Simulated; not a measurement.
Single-point calculation of Ca2AgClO4

System: Ca2AgClO4 (8 atoms in the cell).
Method: DFT, r2SCAN, plane waves, PAW, no spin polarisation.

The structure derives from an entry of the Crystallography Open Database. Figures and captions count atoms from 1; the log counts them from 0 in places.

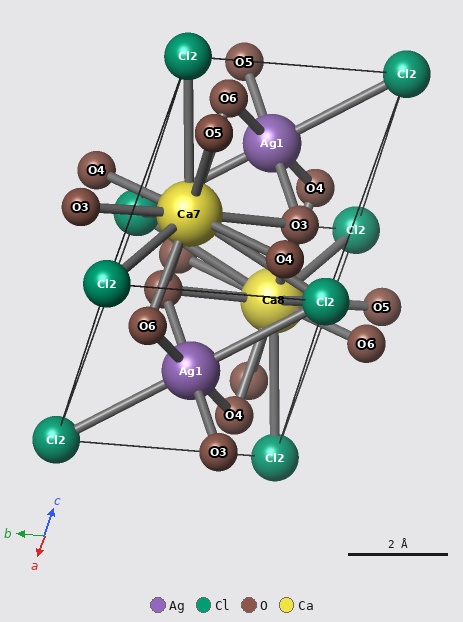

Figure 1. The structure as given in the input (ball-and-stick view of the cell of the calculation, seen at an oblique angle; bonded neighbours outside the cell are drawn too; atoms are numbered from 1 in the order of the input).

Input:
```yaml
crystal:
  lattice:
    - [-2.9049276276, 2.9049276276, 3.1541281069]
    - [2.9049276276, -2.9049276276, 3.1541281069]
    - [2.9049276276, 2.9049276276, -3.1541281069]
  atoms:
    - { symbol: Ag, position: [0.5, 0.5, 1.0] }
    - { symbol: Cl, position: [1.0, 0.0, 1.0] }
    - { symbol: O, position: [0.2426449304, 0.2426449304, 0.48508273] }
    - { symbol: O, position: [0.7573550696, 0.2424377997, 0.0] }
    - { symbol: O, position: [0.7575622003, 0.7575622003, 0.51491727] }
    - { symbol: O, position: [0.2424377997, 0.7573550696, 0.0] }
    - { symbol: Ca, position: [0.25, 0.75, 0.5] }
    - { symbol: Ca, position: [0.75, 0.25, 0.5] }
basis:
  ecutwfc: 500
kpoints:
  mp_grid: { grid: [12, 12, 12] }
hamiltonian:
  xc: r2scan
scf:
  occupations: { method: gaussian, width: 0.001 }
output:
  forces: true
  eigenvalues: true
  stress: true
accuracy: high
```

Machine: 2 threads of Arm Neoverse V2, 24 GiB of memory available, shared host.

Launch command:
```bash
dft run input.yaml --threads 2 --pin off --max-ram 5120MiB --backend cpu --events-out ev --progress --plain --runs-dir out
```

Output:
```
Engine: dft, aarch64-unknown-linux-gnu
Pseudopotentials: kind: paw
Pseudopotential: Ag, paw, valence charge 19, recommended cutoff 500 eV (meta_gga), Ag.paw
Pseudopotential: Cl, paw, valence charge 7, recommended cutoff 500 eV (meta_gga), Cl.paw
Pseudopotential: O, paw, valence charge 6, recommended cutoff 500 eV (meta_gga), O.paw
Pseudopotential: Ca, paw, valence charge 10, recommended cutoff 500 eV (meta_gga), Ca.paw
Functional definition: r2SCAN
  parameter k0 = 0.174
  parameter k1 = 0.065
  parameter a1 = 4.9479
  exchange = r2scan_x(k0 = k0, k1 = k1, a1 = a1)
  correlation = r2scan_c
Crystal: 8 atoms, lattice volume = 106.466 Å³
Basis set: ecut = 500 eV, 2715 PW (Γ), exchange–correlation on 225×225×225 points (125 copies of the dense FFT grid, shifted against one another)
Bands: 43, of which v1, the nominal top of the filled ones, is band 35 counted from 1 (34 counted from 0)
Symmetry: 8 space group operations
Space group: I-42m (ITA 121), of the structure as read, at distance tolerance 4.7e-5 Å
k-points: 163 of 1728 (time reversal used)
Non-local potential: Ag, projectors of the file, l = 0: 3, l = 1: 2, l = 2: 2, l = 3: 1
Non-local potential: Cl, projectors of the file, l = 0: 2, l = 1: 2, l = 2: 2
Non-local potential: O, projectors of the file, l = 0: 2, l = 1: 2, l = 2: 1
Non-local potential: Ca, projectors of the file, l = 0: 3, l = 1: 2, l = 2: 2
PAW form: soft (Blöchl's): semilocal exchange-correlation on the pseudo side does not see the compensation charge
PAW frozen core: Ag, regenerated for the run's functional (the file was generated under x = pbe(κ = 0.804, μ = 0.2195149727645171), c = pbe(β = 0.06672455060314922))
PAW frozen core: Cl, regenerated for the run's functional (the file was generated under x = pbe(κ = 0.804, μ = 0.2195149727645171), c = pbe(β = 0.06672455060314922))
PAW frozen core: O, regenerated for the run's functional (the file was generated under x = pbe(κ = 0.804, μ = 0.2195149727645171), c = pbe(β = 0.06672455060314922))
PAW frozen core: Ca, regenerated for the run's functional (the file was generated under x = pbe(κ = 0.804, μ = 0.2195149727645171), c = pbe(β = 0.06672455060314922))
PAW one-centre angular grid: Ag, 590 points (default); XC on 160 Gauss nodes
PAW one-centre angular grid: Cl, 302 points (default); XC on 160 Gauss nodes
PAW one-centre angular grid: O, 302 points (default); XC on 160 Gauss nodes
PAW one-centre angular grid: Ca, 302 points (default); XC on 160 Gauss nodes
Initial density: superposition of atomic densities (neutral atoms: chi_scale 0, normalization atom), corrected by the library's trained network
Initial wavefunctions: pseudopotential atomic-orbital guess
Functional: x = r2scan, c = r2scan; τ floored in thin density (d = 2e-4 eV/Å³)
SCF iter   1: F=—  HF=-14605.639797 eV  |F-HF|=—  |Δ(HF+E_count)|=         —  Δρ=1.58e-2  dr2=3.17e-1  dr2_τ=2.18e-1  ethr=1.77e-3  ⟨swp⟩=8.5  Hψ=31901  notcnv=0  defer=5
preconditioner: auto → Resta (q_TF=auto, 2.544 Å⁻¹)  ε∞=4.4  [insulator: Δε(μ)=0.026 eV  Ē_g=14.782 eV  σ=0.001 eV  W_gap=1.00  n_scr=26 (ndim 8)  ℏωp=27.4 eV  f_vac=0.000  D(μ)=0.00/eV (n_scr^D=0)  ε∞_Penn≈4.4]
SCF iter   2: F=—  HF=-14605.761708 eV  |F-HF|=—  |Δ(HF+E_count)|=   1.22e-1  Δρ=6.26e-3  dr2=2.61e-2  dr2_τ=9.73e-3  ethr=4.53e-4  ⟨swp⟩=2.8  Hψ=12438  notcnv=0  defer=548
SCF iter   3: F=—  HF=-14605.757500 eV  |F-HF|=—  |Δ(HF+E_count)|=   4.21e-3  Δρ=3.15e-3  dr2=7.64e-3  dr2_τ=4.41e-4  ethr=3.72e-5  ⟨swp⟩=2.4  Hψ=10061  notcnv=0  defer=385
automatic band count: iteration 3 solves 42 bands in place of 43: the levels show a gap, and the empty bands left out lie too high to hold charge; the band table lists the bands solved (type scf.n_extra_bands for more)
SCF iter   4: F=—  HF=-14605.755895 eV  |F-HF|=—  |Δ(HF+E_count)|=   1.61e-3  Δρ=1.06e-3  dr2=1.19e-3  dr2_τ=7.93e-5  ethr=1.09e-5  ⟨swp⟩=3.4  Hψ=11057  notcnv=0  defer=385
SCF iter   5: F=—  HF=-14605.755621 eV  |F-HF|=—  |Δ(HF+E_count)|=   2.73e-4  Δρ=3.47e-4  dr2=9.94e-5  dr2_τ=1.70e-5  ethr=1.70e-6  ⟨swp⟩=3.6  Hψ=12635  notcnv=0  defer=385
SCF iter   6: F=—  HF=-14605.755611 eV  |F-HF|=—  |Δ(HF+E_count)|=   1.00e-5  Δρ=7.25e-5  dr2=6.33e-6  dr2_τ=7.77e-7  ethr=1.42e-7  ⟨swp⟩=2.6  Hψ=10661  notcnv=0  defer=385
SCF iter   7: F=—  HF=-14605.755612 eV  |F-HF|=—  |Δ(HF+E_count)|=   1.23e-6  Δρ=2.02e-5  dr2=5.48e-7  dr2_τ=4.12e-8  ethr=9.04e-9  ⟨swp⟩=2.0  Hψ=11575  notcnv=0  defer=385
iter 8 met the thresholds in force, and the SCF goes on for the forces or the stress (scf.convergence.dr2_threshold)
SCF iter   8: F=-14605.755612 eV  HF=-14605.755612 eV  |F-HF|=4.77e-10  |Δ(HF+E_count)|=   9.58e-8  Δρ=4.33e-6  dr2=2.30e-8  dr2_τ=1.56e-9  ethr=1.43e-10  ⟨swp⟩=11.0  Hψ=30430  notcnv=0
SCF iter   9: F=—  HF=-14605.755612 eV  |F-HF|=—  |Δ(HF+E_count)|=   3.34e-9  Δρ=7.60e-7  dr2=6.16e-10  dr2_τ=6.55e-11  ethr=3.28e-11  ⟨swp⟩=2.0  Hψ=9405  notcnv=0
SCF iter  10: F=-14605.755612 eV  HF=-14605.755612 eV  |F-HF|=1.82e-12  |Δ(HF+E_count)|=  2.02e-10  Δρ=1.57e-7  dr2=2.26e-11  dr2_τ=2.68e-12  ethr=1.00e-12  ⟨swp⟩=4.3  Hψ=23724  notcnv=0
SCF 1 converged in 10 iterations: F = -14605.755612 eV  dr2 = 2.26e-11
  greatest PAW one-centre occupation: 1.001 electrons in one spin orbital (limit 2), on the Ag atom at site 0 (counted from 0), in its partial waves of l = 1
```

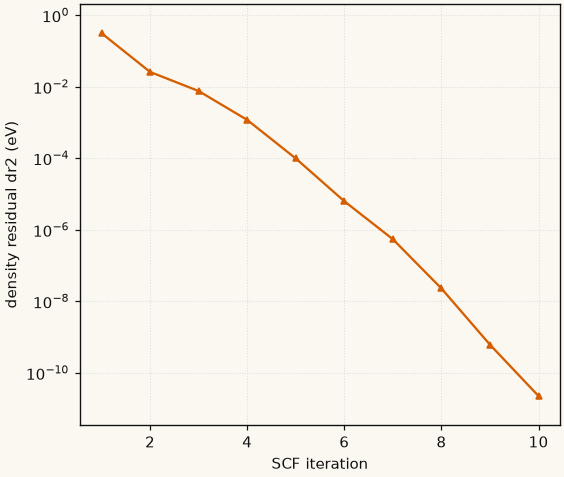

Figure 2. Convergence of the self-consistent field: density residual dr2 against the SCF iteration. The residual falls at every step.

```
SCF converged after 10 iterations
Free energy (F): -14605.755612 eV
Harris-Foulkes:  -14605.755612 eV  (|F-HF|=1.82e-12)
Internal energy: -14605.755612 eV  (E = F + TS)
E sigma→0 (E₀):  -14605.755612 eV
Fermi energy:    10.383055 eV
--- Per-component energies (eV) ---
  E_band       = -594.386816
  E_kinetic    = 1945.795086
  E_local      = -5565.974366  (includes V_loc(G=0)·N_el)
  E_nonlocal   = 427.644487
  E_hartree    = 2210.331615
  E_xc         = -850.713292
  E_vxc        = -1210.792772  (∫ρ·V_xc dr)
  E_paw        = -6953.172092  (= ΣΔE_a)
  E_vpaw       = -688.806800  (= ΣTr[D̂ρ^β])
  E_aug_tail   = 0.003916  (compensation charges beyond the density's cutoff)
  E_vtau       = 77.080273  (kinetic-family band-sum trace: ∫τ·v_τ [+ j·A + Jᵃ·Aᵃ] dr)
  E_ewald      = -5818.456153
  E_core_change = -1.214812  (= ΣΔE_core)
  E_smearing   = -0.000000  (= −TS)
  E_closure    = 0.000000  (closes the sum)
  Σ components = -14605.755612   (vs F -14605.755612, Δ=0.00e0)
--- Forces (eV/Å), atoms counted from 1 ---
  atom   1  Ag    -0.00000000     0.00000000    -0.00000000
  atom   2  Cl    -0.00000000     0.00000000     0.00000000
  atom   3  O      0.03650128     0.03650128    -0.00053958
  atom   4  O      0.03650128    -0.03650128     0.00053958
  atom   5  O     -0.03650128    -0.03650128    -0.00053958
  atom   6  O     -0.03650128     0.03650128     0.00053958
  atom   7  Ca    -0.00000000     0.00000000     0.00000000
  atom   8  Ca    -0.00000000    -0.00000000     0.00000000
  max |Σ_I F_I| component: 2.17e-17 eV/Å
--- Stress (GPa, compression-positive) ---
        0.021913       0.000000       0.000000
        0.000000       0.021913       0.000000
        0.000000       0.000000      -0.021740
  P = ⅓ Tr σ = 0.0074 GPa (0.074 kbar)
--- Band table (eV; the first three rows and the last of 163) ---
  k-point 0: bands = ["-84.0537", "-46.7261", "-46.7261", "-46.6582", "-31.9478", "-31.8773", "-12.4151", "-12.0527", "-12.0527", "-12.0208", "-12.0208", "-11.8663", "-11.2192", "-9.1023", "-9.1023", "-8.8169", "-6.1485", "2.3199", "2.3199", "4.0968", "4.1246", "4.4451", "4.8594", "4.8594", "5.3369", "6.7237", "7.2233", "7.2267", "7.2267", "7.4908", "7.4908", "7.9549", "8.0120", "8.0761", "10.1314", "11.6299", "11.6299", "12.8976", "14.0033", "14.5264", "15.1542", "15.1704"]
  k-point 1: bands = ["-84.0537", "-46.7261", "-46.7261", "-46.6582", "-31.9476", "-31.8775", "-12.4240", "-12.0941", "-12.0523", "-12.0212", "-12.0167", "-11.8658", "-11.1698", "-9.1451", "-9.0859", "-8.7979", "-6.1135", "2.1553", "2.3244", "4.0383", "4.2751", "4.4661", "4.8371", "4.9578", "5.4753", "6.7084", "6.8917", "7.2326", "7.3111", "7.4726", "7.5350", "7.9500", "7.9900", "8.1620", "9.6567", "11.6619", "11.8396", "12.9748", "14.1560", "14.5221", "15.1309", "15.1886"]
  k-point 2: bands = ["-84.0537", "-46.7261", "-46.7261", "-46.6582", "-31.9468", "-31.8780", "-12.4481", "-12.1908", "-12.0509", "-12.0221", "-12.0054", "-11.8644", "-11.0516", "-9.2355", "-9.0413", "-8.7640", "-6.0338", "1.9044", "2.3377", "3.9257", "4.4660", "4.5220", "4.7755", "5.1731", "5.8305", "6.5749", "6.6288", "7.0370", "7.3102", "7.4256", "7.7242", "7.8283", "7.9111", "8.3816", "8.7984", "11.7401", "12.0819", "13.1769", "14.5096", "14.5286", "15.1212", "15.2350"]
  k-point 162: bands = ["-84.0537", "-46.7262", "-46.7262", "-46.6582", "-31.9401", "-31.8827", "-12.7988", "-12.3321", "-12.3321", "-11.9632", "-11.9632", "-11.8512", "-10.5922", "-8.8781", "-8.8781", "-8.6087", "-6.1253", "2.4250", "2.4250", "3.0071", "3.7547", "4.0345", "5.0632", "5.4739", "5.4739", "6.1834", "6.7268", "6.7268", "6.9950", "7.1138", "7.6757", "7.6838", "7.8500", "7.8500", "10.1220", "11.3227", "11.3227", "14.2633", "14.3848", "15.6770", "16.1112", "17.0656"]
```

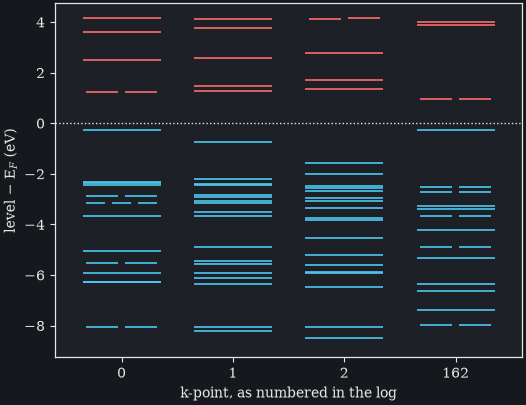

Figure 3. Kohn–Sham levels near the Fermi level (dotted) at the few k-points that the log prints; levels within 0.02 eV of each other stand side by side. The system is metallic on the full mesh.

Summary:

- outcome: converged
- space group (tolerance 0.01 Å): I4/mmm (139)
- electrons treated: 70
- free energy: −14605.7556 eV
- Fermi energy: 10.383 eV
- gap on the k-point mesh: none (metallic)
- pressure: 0.01 GPa
- largest force (length of the vector): 0.052 eV/Å
- wall time: 83 s (CPU time 2.8 min)
- peak memory: 1.4 GiB

Notes:

Settings chosen away from the usual ones: kpoints.mp_grid.grid set to [12, 12, 12] (from [8, 8, 8]); scf.occupations.width set to 0.001 (from 0.1); accuracy set to high.
